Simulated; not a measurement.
CH5FSiSn: molecular dynamics (part 1 of 2)

The run: molecular dynamics of CH5FSiSn, SMILES F[CH]1[SiH2][SnH2]1. Method and program: RKS PBE-d3bjatm/def2-SVP.

The geometry comes from this level: PBE0-D4/def2-TZVP. Figures and captions count atoms from 1; the log counts them from 0 in places.

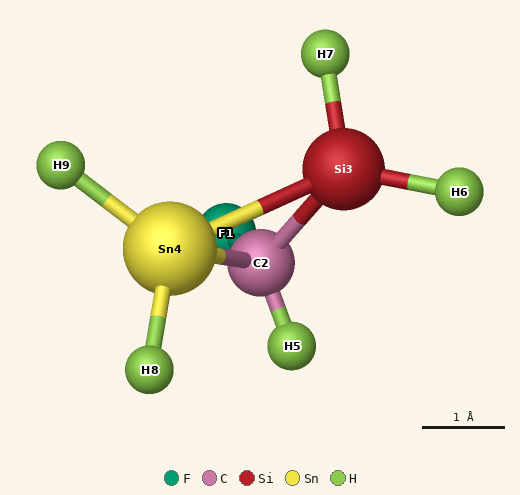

**Figure 1.** The input geometry (ball-and-stick view, seen at a tilt; atoms are numbered from 1 in the order of the input). Sticks mark near contacts. Bond lengths as drawn: C–F 1.37 Å, C–H 1.09 Å, C–Si 1.89 Å, C–Sn 2.22 Å, H–Si 1.48 to 1.49 Å, H–Sn 1.70 Å and Si–Sn 2.50 Å.

Results in brief:

| quantity | value |
| --- | --- |
| outcome | finished |
| mean temperature over the second half | 390 K |
| trajectory | 50 steps, 25 fs |
| ensemble | nve |
| temperature in the input | 700 K |
| time step | 0.5 fs |
| potential energy (last step) | −17527.9965 eV |
| mean-field energy (last step) | −17527.8059 eV |
| dispersion energy (last step) | −0.1906 eV |
| SCF solution under orbital rotations (last step) | stable |
| largest force (length of the vector) (last step) | 2.740 eV/Å |
| dipole moment (last step) | 1.25 D |
| hardware | 4 threads of Arm Neoverse V2, 23 GiB of memory available, shared host |
| wall time | 39 s (CPU time 2.4 min) |
| peak memory | 0.14 GiB |

Notes:

So short a trajectory is not equilibrated.

Input file:
```yaml
crystal:
  periodic: [false, false, false]
  atoms:
    - {symbol: F, position_ang: [-1.949443, 1.049534, -0.037650]}
    - {symbol: C, position_ang: [-0.742017, 0.559990, -0.468810]}
    - {symbol: Si, position_ang: [0.864161, 0.885082, 0.469855]}
    - {symbol: Sn, position_ang: [0.122369, -1.442025, -0.042738]}
    - {symbol: H, position_ang: [-0.647978, 0.691319, -1.551106]}
    - {symbol: H, position_ang: [1.933766, 1.754353, -0.088732]}
    - {symbol: H, position_ang: [0.612224, 1.163122, 1.904614]}
    - {symbol: H, position_ang: [0.410587, -2.357215, -1.443837]}
    - {symbol: H, position_ang: [-0.515270, -2.350462, 1.241405]}
basis:
  gaussian: {orbitals: def2-SVP}
hamiltonian: {xc: {name: PBE}, dispersion: d3bjatm}
md: {timestep: 0.5 fs, n_steps: 50, ensemble: nve, temperature: 700, initial_velocities: maxwell_boltzmann, seed: 891}
```

Launch command:
```bash
dft run in.yaml --threads 4 --pin off --events-out ev --progress --plain --max-ram 10444MiB
```

Log:
```
Functional definition: PBE
  name "PBE"
  cite "Perdew, Burke & Ernzerhof, Phys. Rev. Lett. 77, 3865 (1996) doi:10.1103/PhysRevLett.77.3865"
  parent pbe
  parameter kappa = 0.804
  parameter beta = 0.06672455060314922
  exchange = pbe_x(kappa = kappa, mu = beta*pi^2/3)
  correlation = pbe_c(beta = beta)
1083 factors; their error is unknown
mean field evaluation 1: about -17522.9347 eV, gradient 4.4e1 eV
mean field evaluation 2: about -17506.7187 eV, gradient 8.0e1 eV
mean field evaluation 4: about -17528.1693 eV, gradient 4.6e0 eV
mean field evaluation 8: about -17528.2160 eV, gradient 1.7e-1 eV
mean field evaluation 16: about -17528.2160 eV, gradient 6.6e-5 eV
mean field -17528.21602944 eV, -644.1500580302 hartree, gradient 6.6e-5 eV, S^2 0.000000; 0 other end points of the search recorded, 0 dependent functions left out
the calculation of the forces begins
reference -17528.21606812 eV, -644.1500594519 hartree; 28, 28 occupied and 69, 69 virtual orbitals, 1083 factors
md step     0: t =     0.00 fs  T =   700.0 K  F+E_penalty+E_count = -17528.40953393 eV  E_kin = 0.633374 eV  conserved = -17527.77615994 eV  (26 SCF iters)
these checks for a lower state are left out or cut short: starts, cluster_reference, orbital_swaps, neighbouring_geometries, increment
1083 factors; their error is unknown
mean field -17528.20890120 eV, -644.1497960722 hartree, gradient 6.8e-6 eV, S^2 0.000000; 0 other end points of the search recorded, 0 dependent functions left out
the calculation of the forces begins
reference -17528.20893991 eV, -644.1497974948 hartree; 28, 28 occupied and 69, 69 virtual orbitals, 1083 factors
md step     1: t =     0.50 fs  T =   692.1 K  F+E_penalty+E_count = -17528.40235877 eV  E_kin = 0.626268 eV  conserved = -17527.77609042 eV  (31 SCF iters)
[... from here on the SCF iterations and repeated set-up lines of each step are left out, up to the last step ...]
md step     2: t =     1.00 fs  T =   653.1 K  F+E_penalty+E_count = -17528.36651397 eV  E_kin = 0.590948 eV  conserved = -17527.77556594 eV  (31 SCF iters)
md step     3: t =     1.50 fs  T =   591.4 K  F+E_penalty+E_count = -17528.30992221 eV  E_kin = 0.535142 eV  conserved = -17527.77478034 eV  (31 SCF iters)
md step     4: t =     2.00 fs  T =   520.3 K  F+E_penalty+E_count = -17528.24470794 eV  E_kin = 0.470760 eV  conserved = -17527.77394764 eV  (31 SCF iters)
md step     5: t =     2.50 fs  T =   453.8 K  F+E_penalty+E_count = -17528.18383878 eV  E_kin = 0.410577 eV  conserved = -17527.77326210 eV  (32 SCF iters)
md step     6: t =     3.00 fs  T =   403.6 K  F+E_penalty+E_count = -17528.13805323 eV  E_kin = 0.365188 eV  conserved = -17527.77286510 eV  (31 SCF iters)
md step     7: t =     3.50 fs  T =   376.7 K  F+E_penalty+E_count = -17528.11362287 eV  E_kin = 0.340808 eV  conserved = -17527.77281461 eV  (32 SCF iters)
md step     8: t =     4.00 fs  T =   373.9 K  F+E_penalty+E_count = -17528.11140635 eV  E_kin = 0.338328 eV  conserved = -17527.77307800 eV  (31 SCF iters)
md step     9: t =     4.50 fs  T =   391.0 K  F+E_penalty+E_count = -17528.12730004 eV  E_kin = 0.353742 eV  conserved = -17527.77355771 eV  (31 SCF iters)
md step    10: t =     5.00 fs  T =   419.5 K  F+E_penalty+E_count = -17528.15369323 eV  E_kin = 0.379552 eV  conserved = -17527.77414114 eV  (31 SCF iters)
md step    11: t =     5.50 fs  T =   449.3 K  F+E_penalty+E_count = -17528.18124038 eV  E_kin = 0.406508 eV  conserved = -17527.77473278 eV  (31 SCF iters)
md step    12: t =     6.00 fs  T =   469.9 K  F+E_penalty+E_count = -17528.20045915 eV  E_kin = 0.425206 eV  conserved = -17527.77525339 eV  (31 SCF iters)
md step    13: t =     6.50 fs  T =   472.5 K  F+E_penalty+E_count = -17528.20314205 eV  E_kin = 0.427532 eV  conserved = -17527.77560965 eV  (31 SCF iters)
md step    14: t =     7.00 fs  T =   451.2 K  F+E_penalty+E_count = -17528.18396261 eV  E_kin = 0.408291 eV  conserved = -17527.77567131 eV  (31 SCF iters)
md step    15: t =     7.50 fs  T =   405.9 K  F+E_penalty+E_count = -17528.14252646 eV  E_kin = 0.367225 eV  conserved = -17527.77530106 eV  (31 SCF iters)
md step    16: t =     8.00 fs  T =   343.5 K  F+E_penalty+E_count = -17528.08528760 eV  E_kin = 0.310811 eV  conserved = -17527.77447701 eV  (28 SCF iters)
md step    17: t =     8.50 fs  T =   278.6 K  F+E_penalty+E_count = -17528.02555034 eV  E_kin = 0.252120 eV  conserved = -17527.77343001 eV  (31 SCF iters)
md step    18: t =     9.00 fs  T =   228.8 K  F+E_penalty+E_count = -17527.97967037 eV  E_kin = 0.207039 eV  conserved = -17527.77263138 eV  (31 SCF iters)
md step    19: t =     9.50 fs  T =   207.1 K  F+E_penalty+E_count = -17527.95992691 eV  E_kin = 0.187423 eV  conserved = -17527.77250353 eV  (30 SCF iters)
md step    20: t =    10.00 fs  T =   215.8 K  F+E_penalty+E_count = -17527.96831495 eV  E_kin = 0.195242 eV  conserved = -17527.77307298 eV  (31 SCF iters)
md step    21: t =    10.50 fs  T =   245.6 K  F+E_penalty+E_count = -17527.99613735 eV  E_kin = 0.222189 eV  conserved = -17527.77394819 eV  (31 SCF iters)
md step    22: t =    11.00 fs  T =   281.9 K  F+E_penalty+E_count = -17528.02969967 eV  E_kin = 0.255047 eV  conserved = -17527.77465304 eV  (31 SCF iters)
md step    23: t =    11.50 fs  T =   312.2 K  F+E_penalty+E_count = -17528.05744437 eV  E_kin = 0.282500 eV  conserved = -17527.77494404 eV  (31 SCF iters)
md step    24: t =    12.00 fs  T =   330.5 K  F+E_penalty+E_count = -17528.07390557 eV  E_kin = 0.299053 eV  conserved = -17527.77485280 eV  (31 SCF iters)
md step    25: t =    12.50 fs  T =   337.1 K  F+E_penalty+E_count = -17528.07957493 eV  E_kin = 0.305024 eV  conserved = -17527.77455083 eV  (31 SCF iters)
md step    26: t =    13.00 fs  T =   336.3 K  F+E_penalty+E_count = -17528.07849963 eV  E_kin = 0.304288 eV  conserved = -17527.77421129 eV  (31 SCF iters)
md step    27: t =    13.50 fs  T =   333.5 K  F+E_penalty+E_count = -17528.07566142 eV  E_kin = 0.301715 eV  conserved = -17527.77394669 eV  (31 SCF iters)
md step    28: t =    14.00 fs  T =   333.1 K  F+E_penalty+E_count = -17528.07516484 eV  E_kin = 0.301359 eV  conserved = -17527.77380580 eV  (31 SCF iters)
md step    29: t =    14.50 fs  T =   337.7 K  F+E_penalty+E_count = -17528.07937977 eV  E_kin = 0.305588 eV  conserved = -17527.77379128 eV  (31 SCF iters)
md step    30: t =    15.00 fs  T =   348.1 K  F+E_penalty+E_count = -17528.08881374 eV  E_kin = 0.314937 eV  conserved = -17527.77387707 eV  (31 SCF iters)
md step    31: t =    15.50 fs  T =   363.0 K  F+E_penalty+E_count = -17528.10244624 eV  E_kin = 0.328420 eV  conserved = -17527.77402592 eV  (31 SCF iters)
md step    32: t =    16.00 fs  T =   380.3 K  F+E_penalty+E_count = -17528.11828236 eV  E_kin = 0.344083 eV  conserved = -17527.77419906 eV  (31 SCF iters)
md step    33: t =    16.50 fs  T =   397.4 K  F+E_penalty+E_count = -17528.13393286 eV  E_kin = 0.359563 eV  conserved = -17527.77436943 eV  (31 SCF iters)
md step    34: t =    17.00 fs  T =   411.7 K  F+E_penalty+E_count = -17528.14704193 eV  E_kin = 0.372515 eV  conserved = -17527.77452657 eV  (31 SCF iters)
md step    35: t =    17.50 fs  T =   420.9 K  F+E_penalty+E_count = -17528.15550420 eV  E_kin = 0.380840 eV  conserved = -17527.77466398 eV  (28 SCF iters)
md step    36: t =    18.00 fs  T =   423.2 K  F+E_penalty+E_count = -17528.15765939 eV  E_kin = 0.382913 eV  conserved = -17527.77474664 eV  (30 SCF iters)
md step    37: t =    18.50 fs  T =   418.0 K  F+E_penalty+E_count = -17528.15289394 eV  E_kin = 0.378204 eV  conserved = -17527.77469031 eV  (30 SCF iters)
md step    38: t =    19.00 fs  T =   407.2 K  F+E_penalty+E_count = -17528.14287099 eV  E_kin = 0.368466 eV  conserved = -17527.77440471 eV  (29 SCF iters)
md step    39: t =    19.50 fs  T =   396.5 K  F+E_penalty+E_count = -17528.13266006 eV  E_kin = 0.358739 eV  conserved = -17527.77392120 eV  (30 SCF iters)
md step    40: t =    20.00 fs  T =   394.0 K  F+E_penalty+E_count = -17528.12995695 eV  E_kin = 0.356467 eV  conserved = -17527.77348971 eV  (30 SCF iters)
md step    41: t =    20.50 fs  T =   406.4 K  F+E_penalty+E_count = -17528.14118899 eV  E_kin = 0.367721 eV  conserved = -17527.77346780 eV  (30 SCF iters)
md step    42: t =    21.00 fs  T =   433.6 K  F+E_penalty+E_count = -17528.16633246 eV  E_kin = 0.392331 eV  conserved = -17527.77400137 eV  (30 SCF iters)
md step    43: t =    21.50 fs  T =   466.5 K  F+E_penalty+E_count = -17528.19690548 eV  E_kin = 0.422061 eV  conserved = -17527.77484418 eV  (30 SCF iters)
md step    44: t =    22.00 fs  T =   490.8 K  F+E_penalty+E_count = -17528.21961319 eV  E_kin = 0.444069 eV  conserved = -17527.77554398 eV  (31 SCF iters)
md step    45: t =    22.50 fs  T =   494.3 K  F+E_penalty+E_count = -17528.22303468 eV  E_kin = 0.447249 eV  conserved = -17527.77578598 eV  (31 SCF iters)
md step    46: t =    23.00 fs  T =   471.9 K  F+E_penalty+E_count = -17528.20249819 eV  E_kin = 0.426958 eV  conserved = -17527.77554053 eV  (31 SCF iters)
md step    47: t =    23.50 fs  T =   426.4 K  F+E_penalty+E_count = -17528.16082424 eV  E_kin = 0.385846 eV  conserved = -17527.77497777 eV  (31 SCF iters)
md step    48: t =    24.00 fs  T =   366.6 K  F+E_penalty+E_count = -17528.10600245 eV  E_kin = 0.331694 eV  conserved = -17527.77430842 eV  (31 SCF iters)
md step    49: t =    24.50 fs  T =   303.2 K  F+E_penalty+E_count = -17528.04803934 eV  E_kin = 0.274350 eV  conserved = -17527.77368984 eV  (31 SCF iters)
these checks for a lower state are left out or cut short: starts, cluster_reference, orbital_swaps, neighbouring_geometries, increment
1083 factors; their error is unknown
mean field -17527.80586347 eV, -644.1349847089 hartree, gradient 1.1e-5 eV, S^2 0.000000; 0 other end points of the search recorded, 0 dependent functions left out
the calculation of the forces begins
reference -17527.80590257 eV, -644.1349861459 hartree; 28, 28 occupied and 69, 69 virtual orbitals, 1083 factors
1083 factors; their error is unknown
mean field evaluation 416: about -17527.8646 eV, gradient 1.3e-1 eV
mean field -17527.80586347 eV, -644.1349847089 hartree, gradient 1.1e-5 eV, S^2 0.000000; 1 other end points of the search recorded, 0 dependent functions left out
the calculation of the forces begins
reference -17527.80590257 eV, -644.1349861459 hartree; 28, 28 occupied and 69, 69 virtual orbitals, 1083 factors
md step    50: t =    25.00 fs  T =   246.7 K  F+E_penalty+E_count = -17527.99644826 eV  E_kin = 0.223239 eV  conserved = -17527.77320968 eV  (28 SCF iters)
```
